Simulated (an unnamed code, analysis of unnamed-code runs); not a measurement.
# Charge state −2 of V_B in BP (F-43m), part 2 of 2

Aim: the structure, spin and electronic states of V_B in BP (F-43m) with charge −2. The model is a cell of 64 host atoms with 1 B taken out.

unnamed code; plane-wave PAW DFT, r2SCAN; relaxation and single points of a defect supercell at fixed charge in a uniform background.

So far: The structure; Relaxing the atoms, r2SCAN.

In doubt: warnings of the run leave room for a lower electronic state (step 2), so energies may not be the lowest and differences between runs may mislead.

### 2. Relaxing the atoms, r2SCAN (continued)

Level of this step: plane-wave PAW DFT, r2SCAN; relaxation of all atoms of a defect supercell at fixed charge in a uniform background (unnamed code).

Relaxation path:

| step | energy less that of the first step (eV) | largest force component (eV/Å) |
| --- | --- | --- |
| 1 | 0.0000 | 1.8146 |
| 2 | -1.2953 | 0.7788 |
| 3 | -1.6751 | 0.1144 |
| 4 | -1.6290 | 0.5621 |
| 5 | -1.6804 | 0.0203 |
| 6 | -1.6806 | 0.0123 |
| 7 | -1.6809 | 0.0117 |
| 8 | -1.6811 | 0.0154 |
| 9 | -1.6814 | 0.0271 |
| 10 | -1.6816 | 0.0106 |
| 11 | -1.6817 | 0.0066 |

Relaxation step 4 was tried and not accepted.

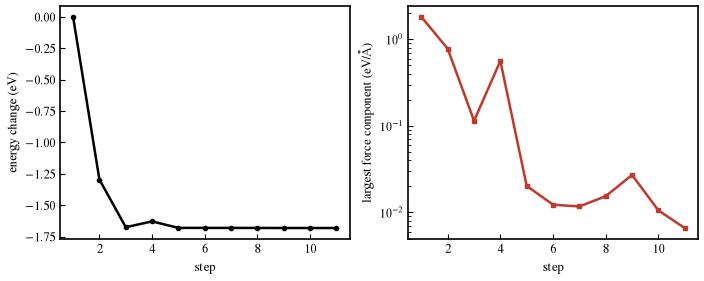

Energy and largest force along the relaxation.

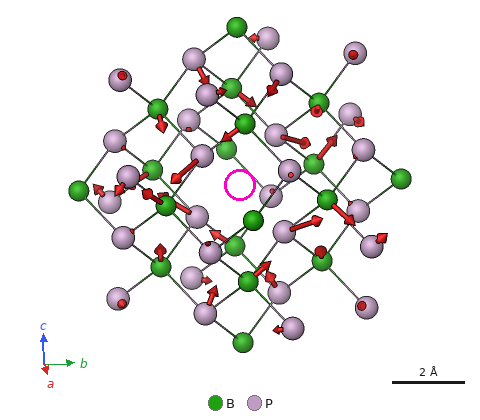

Displacements in the relaxation from the typed sites near the centre, exaggerated, the mean shift taken out; the longest in the cell stands for 0.05 Å. A ring marks the centre wherever it is empty.

The atoms that moved most (Å, from the sites as typed, ahead of the random displacement, the mean shift of all atoms taken out):

| atom | dx | dy | dz | length |
| --- | --- | --- | --- | --- |
| P46 | 0.032 | -0.015 | 0.029 | 0.045 |
| P8 | -0.031 | 0.014 | 0.030 | 0.045 |
| P53 | 0.029 | 0.017 | -0.030 | 0.045 |
| P31 | -0.029 | -0.016 | -0.031 | 0.045 |
| B12 | -0.021 | -0.019 | 0.021 | 0.035 |
| B44 | 0.021 | 0.018 | 0.021 | 0.035 |
| B28 | -0.021 | 0.018 | -0.021 | 0.034 |
| B59 | 0.020 | -0.017 | -0.020 | 0.033 |

The largest force component ends at 0.0066 eV/Å, within the tolerance of 0.01 eV/Å. The energy fell by 1.68 eV, counted from the randomly displaced start.

Neighbours of the ideal centre at the end:

| atom | distance (Å) |
| --- | --- |
| P46 | 1.987 |
| P31 | 1.987 |
| P8 | 1.993 |
| P53 | 1.994 |
| B42 | 3.190 |
| B27 | 3.192 |
| B58 | 3.194 |
| B57 | 3.195 |
| B34 | 3.200 |
| B51 | 3.200 |
| B50 | 3.201 |
| B19 | 3.202 |
| B44 | 3.236 |
| B12 | 3.236 |
| B59 | 3.238 |
| B28 | 3.238 |

### 3. Single point on the relaxed structure

Defect states can disperse in a cell of this size, so the energy is taken again at a 2×2×2 shifted mesh, on the relaxed structure. This run also reports how far each state near the gap is spread, and the spin density at the nuclei.

The sampling is now a 2×2×2 shifted mesh.

The input, qm2_M1.point/input.yaml:

```yaml
crystal:
  checkpoint: "../qm2_M1.relax_smeared.run"
  host: checkpoint
total_charge: -2
basis:
  ecutwfc: 500
  xc_grid: 2
hamiltonian:
  xc: r2scan
kpoints:
  mp_grid: { grid: [2, 2, 2], shift: [0.5, 0.5, 0.5] }
magnetization:
  spin_polarized: true
  initial_magnetization: 1
  spin_locking: { lock_magnetization: hard }
scf:
  occupations: { method: fermi_dirac, width: 0.01 }
  max_iter: 100
output:
  forces: true
  eigenvalues: true
  charged_corrections:
    epsilon: 9.3
    static_epsilon: 9.45
    defect_position: [0.5, 0.5, 0.5]
  eigenstates: { localisation: true }
  populations: true
  efg: {}
checkpoint:
  read: "../qm2_M1.relax_smeared.run"
  write: "../qm2_M1.point.run"
  compress: false
  write_wavefunctions: false
  write_every: 100000
```

On the command line:

```sh
dft run input.yaml --threads 4 --pin off --max-ram 7536MiB --backend cpu --events-out ev --progress --plain --runs-dir out
```

Numbers of over 12 decimals in the logs are rounded to 6 here.

The program printed:

```text
[...]
crystal.checkpoint: the structure is that of <dir>, a `relax` run, at its step 11: its result, under r2scan at a charge of -2 e; 63 atoms read, 0 with a starting moment; crystal.structure_sha256 for this input is
[...]
Crystal: 63 atoms, lattice volume = 746.836 Å³
Basis set: ecut = 500 eV, 18949 PW (Γ), exchange–correlation on 144×144×144 points (8 copies of the dense FFT grid, shifted against one another)
Bands: 191, of which v1, the nominal top of the filled ones, is band 128 counted from 1 (127 counted from 0)
Symmetry: 1 space group operations
[...]
k-points: 4 of 8 (time reversal used)
[...]
Stability of the state it starts from, as read at its close in the collinear treatment: not read, because the mixer in use, unlike msr1, does not test its closes by its own steps (another_mixer); its run was given moments
Starting moments: Σ|m| = 1 μB on 63 of 63 sites; this step starts from the density that it was given
[...]
SCF iter  13: F=-29153.678308 eV  HF=-29153.678308 eV  |F-HF|=7.68e-10  |Δ(HF+E_count)|=   7.91e-9  Δρ=3.78e-7 (↑3.44e-7 ↓3.78e-7)  dr2=2.73e-9  dr2_τ=2.20e-10  dr2_m=2.15e-10  M=1.000 μB ∫|m|=1.119 μB  ethr=4.53e-12  ⟨swp⟩=3.0  Hψ=3168  notcnv=0
SCF 1 converged in 13 iterations: F = -29153.678308 eV  dr2 = 2.73e-9
[...]
this state was not tested for a lower state beside it, because the mixer in use, unlike msr1, does not test its closes by its own steps (another_mixer; see scf.mixing.algorithm and scf.lower_state_search)
SCF converged after 13 iterations
Magnetization: 1.0000 μB (128.0000 up, 127.0000 down)
Absolute magnetization: 1.1216 μB (∫|ρ↑−ρ↓|, with the PAW one-centre terms)
[...]
Per-site moments (μB) at R_I (Å): [(0.00104032, 0.812265), (1.6862626841509897e-5, 0.811076), (1.6634477560869312e-5, 0.811105), [... 60 left out ...]
Free energy (F): -29153.678308 eV
[...]
Internal energy: -29153.678263 eV  (E = F + TS)
E sigma→0 (E₀):  -29153.678286 eV
Entropy (-TS):   -0.000045 eV (-0.001 meV/atom)
Fermi energy:    9.973041 (↑ 10.330670, ↓ 9.973041) eV
[...]
--- Forces (eV/Å), atoms counted from 1 ---
  atom   1  B     -0.00021065    -0.00087949    -0.00092778
  atom   2  B      0.01377388     0.02969787    -0.04385020
  [... 5 atoms left out ...]
  atom   8  P      0.30352048     0.28780255    -0.29998263
  [... 18 atoms left out ...]
  atom  27  B      0.02237367     0.02527601    -0.01931731
  [... 3 atoms left out ...]
  atom  31  P      0.29276652    -0.28224809     0.30881685
  [... 2 atoms left out ...]
  atom  34  B     -0.01262744    -0.02442853    -0.02834057
  [... 7 atoms left out ...]
  atom  42  B      0.02431258     0.02612992    -0.02410709
  [... 3 atoms left out ...]
  atom  46  P     -0.31511731    -0.28852657    -0.29290853
  [... 4 atoms left out ...]
  atom  51  B     -0.01887828    -0.02528608    -0.02323100
  [... 1 atom left out ...]
  atom  53  P     -0.30109510     0.27771975     0.30505148
  [... 3 atoms left out ...]
  atom  57  B     -0.01298623     0.02592294     0.02156231
  atom  58  B     -0.02139787     0.02458226     0.01354752
  [... 5 atoms left out ...]
  max |Σ_I F_I| component: 3.38e-3 eV/Å
--- PAW observables at the nuclei: V_zz in 10²¹ V/m², potentials from the cell's mean, atoms counted from 1 ---
  [... 14 lines on atoms farther from the defect left out ...]
  atom   8  P  V_zz =    -6.055256   η = 0.0776   by run symmetry: allowed
            electrostatic potential = -1496.230486 V   contact ρ = 15993.706295 e/Å³   contact ρ_s (e/Å³): all electrons +1.149807, valence +0.991429
  [... 36 lines on atoms farther from the defect left out ...]
  atom  27  B  V_zz =    -0.308679   η = 0.0607   by run symmetry: allowed
[...]
atom  31  P  V_zz =    -5.931763   η = 0.0813   by run symmetry: allowed
[...]
atom  34  B  V_zz =    -0.311898   η = 0.0271   by run symmetry: allowed
[...]
atom  42  B  V_zz =    -0.307643   η = 0.0662   by run symmetry: allowed
[...]
atom  46  P  V_zz =    -5.946772   η = 0.0807   by run symmetry: allowed
[...]
atom  51  B  V_zz =    -0.307888   η = 0.0717   by run symmetry: allowed
[...]
atom  53  P  V_zz =    -5.819894   η = 0.0847   by run symmetry: allowed
[...]
atom  57  B  V_zz =    -0.312553   η = 0.0362   by run symmetry: allowed
[...]
atom  58  B  V_zz =    -0.312347   η = 0.0321   by run symmetry: allowed
[...]
--- Charged-cell corrections in eV (Makov–Payne, q = -2.000 e, ε = 9.300 of the electrons, 9.450 with the ions) ---
[...]
E_corr1          = +0.968416  (monopole, q²α_M/2εL)
  F Makov-Payne    = n/a  (the rows are of the electrons' constant alone; dft place-levels tells what screens the charge)
[...]
--- Band table (eV; the first three rows and the last of 8) ---
[...]
[... further k-points left out ...]
--- Löwdin populations: 63 sites ---
  site symbol       q [e]    m [muB]
     0      B      3.7038     0.0015
     1      B      3.7049     0.0000
  [... 5 atoms left out ...]
     7      P      4.6251     0.1770
  [... 18 atoms left out ...]
    26      B      3.6951     0.0078
  [... 3 atoms left out ...]
    30      P      4.6221     0.1829
  [... 2 atoms left out ...]
    33      B      3.6957     0.0076
  [... 7 atoms left out ...]
    41      B      3.6952     0.0079
  [... 3 atoms left out ...]
    45      P      4.6223     0.1826
  [... 4 atoms left out ...]
    50      B      3.6954     0.0075
  [... 1 atom left out ...]
    52      P      4.6193     0.1885
  [... 3 atoms left out ...]
    56      B      3.6960     0.0073
    57      B      3.6961     0.0072
  [... 5 atoms left out ...]
  spilling = 0.008756 (of n_electrons = 255.000000)
```

Wall time 3.5 min (4 threads of Arm Neoverse V1, shared host); peak memory 4 GiB.

Under r2SCAN at a 2×2×2 shifted mesh the largest force component on this structure is 0.32 eV/Å, so it isn't at rest in these settings.

From eigenstates.tsv, first k-point; energies on the run's zero. The participation number counts the atoms that a state is spread over, of 63; bands count from 0.

| spin | band | energy (eV) | occupation | participation | largest share on | share |
| --- | --- | --- | --- | --- | --- | --- |
| down | 121 | 7.664 | 1.00 | 38.3 | P46 | 0.07 |
| down | 122 | 7.845 | 1.00 | 54.8 | B27 | 0.02 |
| down | 123 | 8.392 | 1.00 | 54.4 | B49 | 0.03 |
| down | 124 | 8.408 | 1.00 | 53.8 | B25 | 0.03 |
| down | 125 | 9.349 | 1.00 | 6.0 | P8 | 0.38 |
| down | 126 | 9.890 | 1.00 | 8.4 | P31 | 0.23 |
| down | 127 | 10.060 | 0.00 | 9.2 | P53 | 0.28 |
| down | 128 | 10.968 | 0.00 | 59.2 | P22 | 0.02 |
| down | 129 | 10.985 | 0.00 | 59.1 | B4 | 0.02 |
| down | 130 | 11.107 | 0.00 | 57.5 | B1 | 0.03 |
| down | 131 | 11.528 | 0.00 | 60.8 | P60 | 0.02 |
| up | 122 | 7.831 | 1.00 | 54.9 | B27 | 0.02 |
| up | 123 | 8.355 | 1.00 | 52.9 | P53 | 0.03 |
| up | 124 | 8.375 | 1.00 | 52.4 | B25 | 0.03 |
| up | 125 | 9.058 | 1.00 | 5.8 | P8 | 0.39 |
| up | 126 | 9.633 | 1.00 | 8.9 | P31 | 0.23 |
| up | 127 | 9.702 | 1.00 | 9.2 | P53 | 0.29 |
| up | 128 | 10.960 | 0.00 | 59.3 | P39 | 0.02 |
| up | 129 | 10.972 | 0.00 | 59.3 | B4 | 0.02 |
| up | 130 | 11.088 | 0.00 | 57.8 | B1 | 0.03 |
| up | 131 | 11.517 | 0.00 | 60.9 | P60 | 0.02 |
| up | 132 | 11.534 | 0.00 | 60.6 | P63 | 0.02 |

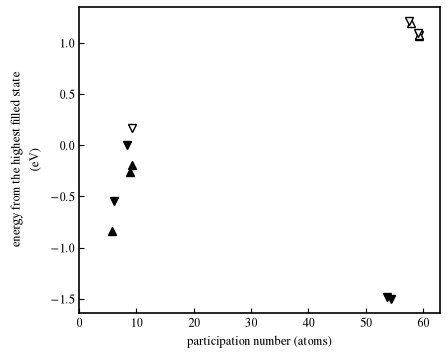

States next to the filling edge at the first k-point: energy against spread. Filled marks are occupied, open marks empty; triangles up and down are the spins.

Under r2SCAN at the first k-point of a 2×2×2 shifted mesh, the highest filled state is spin down, spread over 8 of 63 atoms, and the lowest empty one, 0.17 eV above it, is spin down, spread over 9 of 63 atoms.

Löwdin populations of the atoms near the centre, and their excess over far atoms of the same element, which can also hold differences between inequivalent host sites (the log counts sites from 0):

| atom | distance from the centre (Å) | electrons | excess |
| --- | --- | --- | --- |
| P46 | 1.99 | 4.622 | 0.360 |
| P31 | 1.99 | 4.622 | 0.359 |
| P8 | 1.99 | 4.625 | 0.363 |
| P53 | 1.99 | 4.619 | 0.357 |
| B42 | 3.19 | 3.695 | -0.016 |
| B27 | 3.19 | 3.695 | -0.016 |
| B58 | 3.19 | 3.696 | -0.015 |
| B57 | 3.19 | 3.696 | -0.015 |

The largest moments in the atoms' spheres: P53 0.07, P31 0.06, P46 0.06, P8 0.06, B33 0.02, B17 0.02 μB.

Contact couplings A = (2/3) μ0 ge μB gN μN ρs / (2S h), for each element's most abundant magnetic isotope:

| atom | isotope | distance from the centre (Å) | contact spin density (e/Å³) | A (MHz) |
| --- | --- | --- | --- | --- |
| P53 | 31P | 1.99 | 1.23 | 330.9 |
| P31 | 31P | 1.99 | 1.19 | 320.6 |
| P46 | 31P | 1.99 | 1.19 | 318.6 |
| P8 | 31P | 1.99 | 1.15 | 308.6 |
| P56 | 31P | 4.96 | 0.0883 | 23.7 |
| P30 | 31P | 4.95 | 0.0858 | 23.0 |
| P47 | 31P | 4.95 | 0.0855 | 23.0 |
| P5 | 31P | 4.95 | 0.0832 | 22.3 |
| P55 | 31P | 4.94 | 0.0683 | 18.3 |
| P54 | 31P | 4.95 | 0.0680 | 18.3 |

From the caveats of place-levels on the r2SCAN run of this state at a 2×2×2 shifted mesh, each cut to its opening words:

- charge −2 (1 μB): it parts from the run at its places by a charge that spreads by about 1.8 Å along one vector (1.6 Å or more is wide), by its potential at epsilon 9.3, taken [...]
- charge −2 (1 μB): its alignment with the host at atomic sites is doubtful: the mean over the far sites moves by -0.0716 eV from their farther parts to their nearer, more than [...]
- charge −2 (1 μB): flagged: stability check not made

### 4. Summary of results

```json
{
  "charge": "−2",
  "total moment": "1.00 μB, locked in the input",
  "energy gained in the first finished relaxation of this state as set up": "1.68 eV, from the randomly displaced start",
  "largest displacement from the ideal sites": "0.05 Å",
  "atoms nearest to the centre": "P 1.99, P 1.99, P 1.99, P 1.99, B 3.19, B 3.19, B 3.19, B 3.19, B 3.20, B 3.20, B 3.20, B 3.20, B 3.24, B 3.24 Å",
  "highest filled state at the first k-point": "spin down, spread over 8 of 63 atoms",
  "lowest empty state at the first k-point": "0.17 eV above it, spin down, spread over 9 of 63 atoms"
}
```

In words: At charge −2 the cell relaxes by 1.68 eV from its start (a figure that depends in part on that start) in its first finished relaxation; after the last one (r2SCAN) atoms stand up to 0.05 Å from the ideal sites; at the first k-point the highest filled state is spread over 8 of 63 atoms and the lowest empty one lies 0.17 eV above it. place-levels (r2SCAN) holds charge −2 at 1 μB, and puts (−1/−2) at 1.39 eV above the valence top, with a gap of 1.41 eV. The energy fell by 1.682 eV from the randomly displaced start; against the sites as typed, P46 ends farthest off, by 0.05 Å, once the mean shift is taken out. Against a neutral run at the same places, place-levels reads the difference in charge as wide (1.82 Å where it is widest against the cell, wide from 1.57 Å); the carrier so read can be that of either run. What this leaves open: r2SCAN makes the gap too small and tends to spread out bound carriers; force components of up to 0.32 eV/Å remain in a run at the final settings.

[Logs are printed without paths, hosts, clocks, repeated set-up lines and the standing remarks that a program may print on its own settings, such as how far it seeks lower states.]

[Hosts, paths, dates, database ids (printed as entryN), source tags and the programs' standing remarks are cut or masked in the printed files.]

[A defect's name tells the site on which it was built; relaxed atoms can leave that site.]

[For some hosts the program warned that the k-mesh of the response run may be too coarse for force constants and the static dielectric constant; such warnings are not shown here.]
